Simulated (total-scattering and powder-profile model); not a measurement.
# Reading crystallite size from peak widths: CsPbCl₃

CsPbCl₃ (space group R32, No. 155); a = 8.006 Å and c = 9.887 Å (computed by DFT). The lines were simulated for Cu Kα₁ radiation with everything equal but the crystallites: large ones, ones of 100 nm and 30 nm, and ones with a microstrain of 0.2 %. The left panel shows the shape that the simulation gives one line, without its neighbours; the right one shows the widths of all lines.

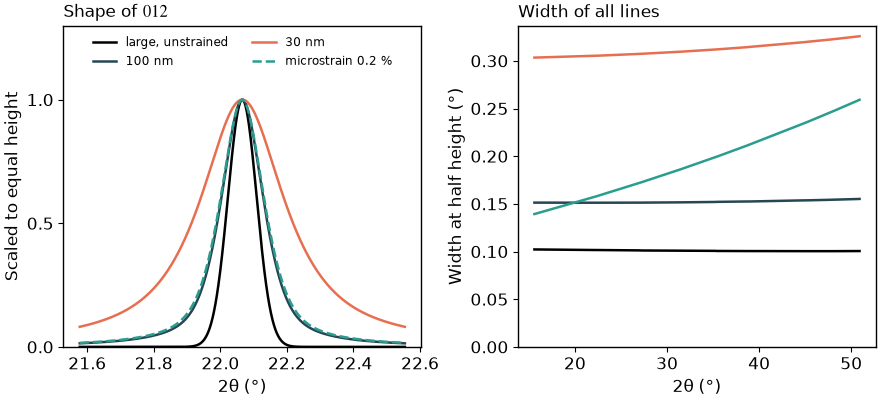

(012) at 22.1° is 0.102° wide for large, unstrained crystallites, which is the instrument's share, and 0.305° for crystallites of 30 nm. Scherrer's formula D = 0.9λ/(β cos θ), with the difference of 0.204° as β, gives 40 nm against the 30 nm put in; the two widths don't simply add, since the instrument's part is Gaussian and that of the size Lorentzian. Microstrain, a spread of the lattice constants, broadens lines by 4ε tan θ and so acts most at high angles (0.139° to 0.259° wide over this range at 0.2 %), while the size broadens them by 1/cos θ, nearly evenly at low angles. That difference tells the two apart. The run says nothing on whether this crystal structure is the stable one.
